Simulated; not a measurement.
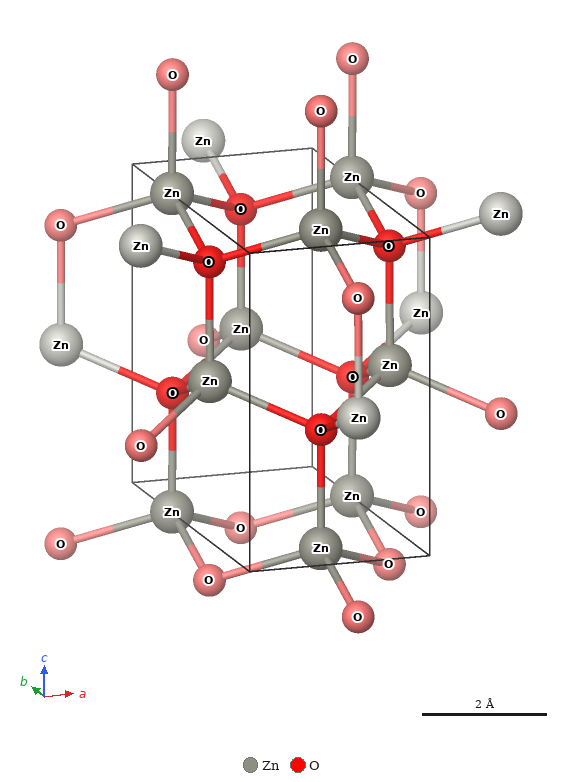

Figure 1. The input geometry (ball-and-stick view of the cell of the calculation, seen slightly off an axis; neighbours outside the cell are drawn fainter). Near neighbours in the crystal (not all of them lie inside the picture): Zn has 4 O at 1.99 to 2.00 Å; O has 4 Zn at 1.99 to 2.00 Å.

**Run report: ZnO, single-point calculation**

- system: ZnO (Cmc2₁, 8 atoms in the cell)
- method: DFT, PBE, plane waves, PAW, no spin polarisation

The structure derives from a Materials Project entry.

What the program printed:
```
Engine: dft, aarch64-unknown-linux-gnu
Pseudopotentials: kind: paw
Pseudopotential: Zn, paw, valence charge 12, recommended cutoff 420 eV (normal), Zn.paw
Pseudopotential: O, paw, valence charge 6, recommended cutoff 420 eV (normal), O.paw
Functional definition: PBE
  parameter kappa = 0.804
  parameter beta = 0.06672455060314922
  exchange = pbe_x(kappa = kappa, mu = beta*pi^2/3)
  correlation = pbe_c(beta = beta)
Crystal: 8 atoms, lattice volume = 96.864 Å³
Basis set: ecut = 420 eV, 1889 PW (Γ), exchange–correlation on 48×80×72 points (8 copies of the dense FFT grid, shifted against one another)
Bands: 44, of which v1, the nominal top of the filled ones, is band 36 counted from 1 (35 counted from 0)
Symmetry: 8 space group operations
Space group: Cmc21 (ITA 36), of the structure as read, at distance tolerance 4.6e-5 Å
k-points: 45 of 225 (time reversal used)
Non-local potential: Zn, projectors of the file, l = 0: 2, l = 1: 2, l = 2: 3, l = 3: 1
Non-local potential: O, projectors of the file, l = 0: 2, l = 1: 2, l = 2: 1
PAW form: soft (Blöchl's): semilocal exchange-correlation on the pseudo side does not see the compensation charge
PAW one-centre angular grid: Zn, 590 points (default); XC on 64 Gauss nodes
PAW one-centre angular grid: O, 110 points (default); XC on 64 Gauss nodes
Initial density: superposition of atomic densities (neutral atoms: chi_scale 0, normalization atom), corrected by the library's trained network
Initial wavefunctions: pseudopotential atomic-orbital guess
Functional: x = pbe(κ = 0.804, μ = 0.2195149727645171), c = pbe(β = 0.06672455060314922)
SCF iter   1: F=—  HF=-15547.241325 eV  |F-HF|=—  |Δ(HF+E_count)|=         —  Δρ=6.87e-4  dr2=1.81e-4  ethr=1.77e-3  ⟨swp⟩=6.3  Hψ=7474  notcnv=0
preconditioner: auto → Resta (q_TF=auto, 2.597 Å⁻¹)  ε∞=7.6  [insulator: Δε(μ)=0.596 eV  Ē_g=12.506 eV  σ=0.020 eV  W_gap=1.00  n_scr=38 (ndim 8)  ℏωp=32.0 eV  f_vac=0.033  D(μ)=0.00/eV (n_scr^D=0)  ε∞_Penn≈7.6]
SCF iter   2: F=—  HF=-15547.244258 eV  |F-HF|=—  |Δ(HF+E_count)|=   2.93e-3  Δρ=4.88e-4  dr2=9.40e-5  ethr=2.51e-7  ⟨swp⟩=2.9  Hψ=5028  notcnv=0  defer=54
SCF iter   3: F=—  HF=-15547.244567 eV  |F-HF|=—  |Δ(HF+E_count)|=   3.09e-4  Δρ=2.46e-4  dr2=2.62e-5  ethr=1.30e-7  ⟨swp⟩=2.0  Hψ=3292  notcnv=0  defer=22
automatic band count: iteration 3 solves 43 bands in place of 44: the levels show a gap, and the empty bands left out lie too high to hold charge; the band table lists the bands solved (type scf.n_extra_bands for more)
SCF iter   4: F=—  HF=-15547.244640 eV  |F-HF|=—  |Δ(HF+E_count)|=   7.29e-5  Δρ=8.37e-5  dr2=4.31e-6  ethr=3.64e-8  ⟨swp⟩=2.0  Hψ=3345  notcnv=0  defer=22
SCF iter   5: F=—  HF=-15547.244643 eV  |F-HF|=—  |Δ(HF+E_count)|=   3.23e-6  Δρ=3.71e-5  dr2=1.18e-6  ethr=5.98e-9  ⟨swp⟩=2.0  Hψ=3472  notcnv=0  defer=22
SCF iter   6: F=—  HF=-15547.244644 eV  |F-HF|=—  |Δ(HF+E_count)|=   3.35e-7  Δρ=1.48e-5  dr2=1.90e-7  ethr=1.64e-9  ⟨swp⟩=2.0  Hψ=3472  notcnv=0  defer=22
SCF iter   7: F=-15547.244644 eV  HF=-15547.244644 eV  |F-HF|=1.79e-9  |Δ(HF+E_count)|=   1.72e-7  Δρ=6.39e-6  dr2=3.35e-8  ethr=1.39e-10  ⟨swp⟩=6.6  Hψ=7612  notcnv=0
SCF 1 converged in 7 iterations: F = -15547.244644 eV  dr2 = 3.35e-8
  greatest PAW one-centre occupation: 0.987 electrons in one spin orbital (limit 2), on the Zn atom at site 3 (counted from 0), in its partial waves of l = 2
SCF converged after 7 iterations
Free energy (F): -15547.244644 eV
Harris-Foulkes:  -15547.244644 eV  (|F-HF|=1.79e-9)
Internal energy: -15547.244644 eV  (E = F + TS)
E sigma→0 (E₀):  -15547.244644 eV
Fermi energy:    7.377362 eV
--- Per-component energies (eV) ---
  E_band       = 115.801356
  E_kinetic    = 1221.417070
  E_local      = -8042.176238  (includes V_loc(G=0)·N_el)
  E_nonlocal   = 2670.216442
  E_hartree    = 3301.993447
  E_xc         = -839.191011
  E_vxc        = -578.735578  (∫ρ·V_xc dr)
  E_paw        = -7960.873933  (= ΣΔE_a)
  E_vpaw       = -1758.912600  (= ΣTr[D̂ρ^β])
  E_aug_tail   = 0.008245  (compensation charges beyond the density's cutoff)
  E_ewald      = -5898.638665
  E_smearing   = -0.000000  (= −TS)
  E_closure    = -0.000000  (closes the sum)
  Σ components = -15547.244644   (vs F -15547.244644, Δ=0.00e0)
--- Forces (eV/Å), atoms counted from 1 ---
  atom   1  Zn     0.00000000    -0.00037345    -0.00073816
  atom   2  Zn     0.00000000    -0.00037345    -0.00073816
  atom   3  Zn     0.00000000     0.00037345    -0.00073816
  atom   4  Zn     0.00000000     0.00037345    -0.00073816
  atom   5  O     -0.00000000    -0.00032617     0.00073160
  atom   6  O     -0.00000000    -0.00032617     0.00073160
  atom   7  O      0.00000000     0.00032617     0.00073160
  atom   8  O      0.00000000     0.00032617     0.00073160
  max |Σ_I F_I| component: 2.63e-5 eV/Å
--- Stress (GPa, compression-positive) ---
        6.770212       0.000000      -0.000000
        0.000000      -1.584122       0.000000
       -0.000000       0.000000      -0.046624
  P = ⅓ Tr σ = 1.7132 GPa (17.132 kbar)
--- Band table (eV; the first three rows and the last of 45) ---
  k-point 0: bands = ["-10.9482", "-10.3294", "-10.2851", "-10.1333", "1.0843", "1.2210", "1.2454", "1.3197", "1.3960", "1.4554", "1.5022", "1.6809", "1.7432", "1.9104", "1.9833", "2.2076", "2.3990", "2.4504", "2.4735", "2.5950", "2.6240", "2.6373", "2.6632", "2.6969", "2.8938", "3.1248", "3.2704", "4.0505", "5.2104", "5.4471", "5.8964", "6.4036", "6.4491", "6.8144", "6.8687", "7.0782", "7.6766", "12.1062", "12.7834", "13.7233", "14.4848", "14.9167", "15.9446"]
  k-point 1: bands = ["-10.8882", "-10.3518", "-10.3083", "-10.1495", "1.0159", "1.1086", "1.2448", "1.2612", "1.2681", "1.4281", "1.5122", "1.6559", "1.7797", "1.8871", "1.9076", "2.1556", "2.4273", "2.4941", "2.5190", "2.5978", "2.6168", "2.6196", "2.6480", "2.6866", "3.0882", "3.2258", "3.3020", "4.4414", "5.3385", "5.5726", "5.9307", "6.1856", "6.2980", "6.5104", "6.7304", "7.0196", "8.5163", "11.7532", "12.5392", "13.4691", "14.6606", "15.2239", "15.6113"]
  k-point 2: bands = ["-10.7278", "-10.5230", "-10.2554", "-10.1946", "0.9103", "0.9349", "1.1182", "1.1491", "1.3015", "1.3650", "1.5454", "1.5997", "1.8491", "1.8519", "1.8828", "2.0260", "2.4939", "2.5424", "2.5675", "2.5898", "2.6033", "2.6066", "2.6233", "2.6569", "3.0907", "3.1478", "4.1611", "5.1286", "5.1582", "5.6076", "5.6534", "6.0169", "6.2378", "6.5093", "6.6705", "6.8653", "9.7180", "10.8690", "12.4035", "12.8439", "14.9232", "15.2010", "16.0802"]
  k-point 44: bands = ["-10.1818", "-10.1526", "-10.1073", "-10.0925", "1.0152", "1.0558", "1.0737", "1.1053", "1.6100", "1.6196", "1.7422", "1.7471", "1.8672", "1.9055", "1.9166", "1.9407", "2.5744", "2.5950", "2.6110", "2.6131", "2.6791", "2.7147", "2.7451", "2.7846", "3.2764", "3.3753", "3.4250", "3.5661", "5.0086", "5.2345", "5.2936", "5.3366", "5.5279", "5.6912", "5.8162", "5.8175", "12.2569", "12.5254", "12.8430", "13.0411", "15.2336", "15.2827", "15.5245"]
```

This output came from the following input.

The input:
```yaml
crystal:
  lattice:
    - [3.0832930648, 0.0, 0.0]
    - [0.0, 5.8776120342, 0.0]
    - [0.0, 0.0, 5.3450000718]
  atoms:
    - { symbol: Zn, position: [0.0, 0.3387470973, 0.5032768352] }
    - { symbol: Zn, position: [0.5, 0.8387470973, 0.5032768352] }
    - { symbol: Zn, position: [0.5, 0.1612529027, 0.0032768352] }
    - { symbol: Zn, position: [0.0, 0.6612529027, 0.0032768352] }
    - { symbol: O, position: [0.0, 0.3426319755, 0.8770331648] }
    - { symbol: O, position: [0.5, 0.8426319755, 0.8770331648] }
    - { symbol: O, position: [0.5, 0.1573680245, 0.3770331648] }
    - { symbol: O, position: [0.0, 0.6573680245, 0.3770331648] }
basis:
  ecutwfc: 420
  ecutrho_ratio: 4
kpoints:
  mp_grid: { grid: [9, 5, 5] }
hamiltonian:
  xc: pbe
scf:
  occupations: { method: gaussian, width: 0.02 }
output:
  forces: true
  eigenvalues: true
  stress: true
```

Launch command:
```bash
dft run input.yaml --threads 8 --pin off --max-ram 20480MiB --backend cpu --events-out ev --progress --plain --runs-dir out
```

Summary:

```tsv
quantity	value
outcome	converged
space group (tolerance 0.01 Å)	Cmc2₁ (36)
electrons treated	72
free energy	−15547.2446 eV
Fermi energy	7.377 eV
gap on the k-point mesh	0.60 eV
pressure	1.71 GPa
largest force (length of the vector)	0.001 eV/Å
hardware	8 threads of Arm Neoverse V1, 24 GiB of memory available, shared host
wall time	2.6 s (CPU time 19 s)
peak memory	0.53 GiB
```

Notes:

Settings chosen away from the usual ones: basis.ecutrho_ratio set to 4.
